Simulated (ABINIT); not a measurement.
# ZrSiS: zone-centre modes as displacements

ZrSiS in the tetragonal space group P4/nmm, a = 3.501 Å and c = 7.959 Å. Drawn is one of the zone-centre modes. The arrows give direction and relative size of each atom's displacement. Modes computed with LDA in ABINIT, at the computed lattice constants.

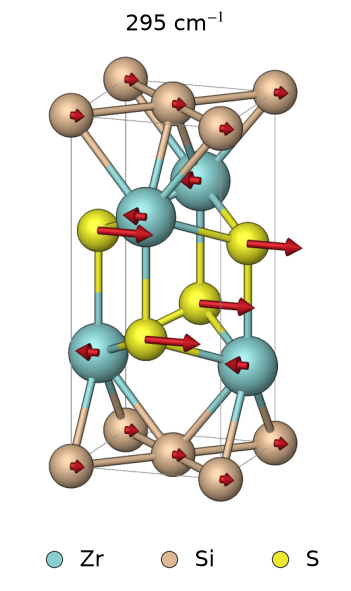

The mode at 295 cm⁻¹ is twofold, so the motion can also point elsewhere; in it S has 63 % of the kinetic energy.

Wall times in the study that this comes from, which may hold more runs than are used here (ABINIT, LDA, ZrSiS, 6 atoms, k-mesh 8×8×4, cutoff 29 Ha), on shared hosts:

| run | hardware | wall time |
| --- | --- | --- |
| single point | 16 MPI ranks of Arm Neoverse V2 | 26 s |
| zone-centre linear response | 16 MPI ranks of Arm Neoverse V2 | 3.2 min |
| zone-centre analysis | 1 thread of Arm Neoverse V2 | 0.5 s |

Each time is that of one step. Some steps read the files of earlier runs, which need not all be listed here.
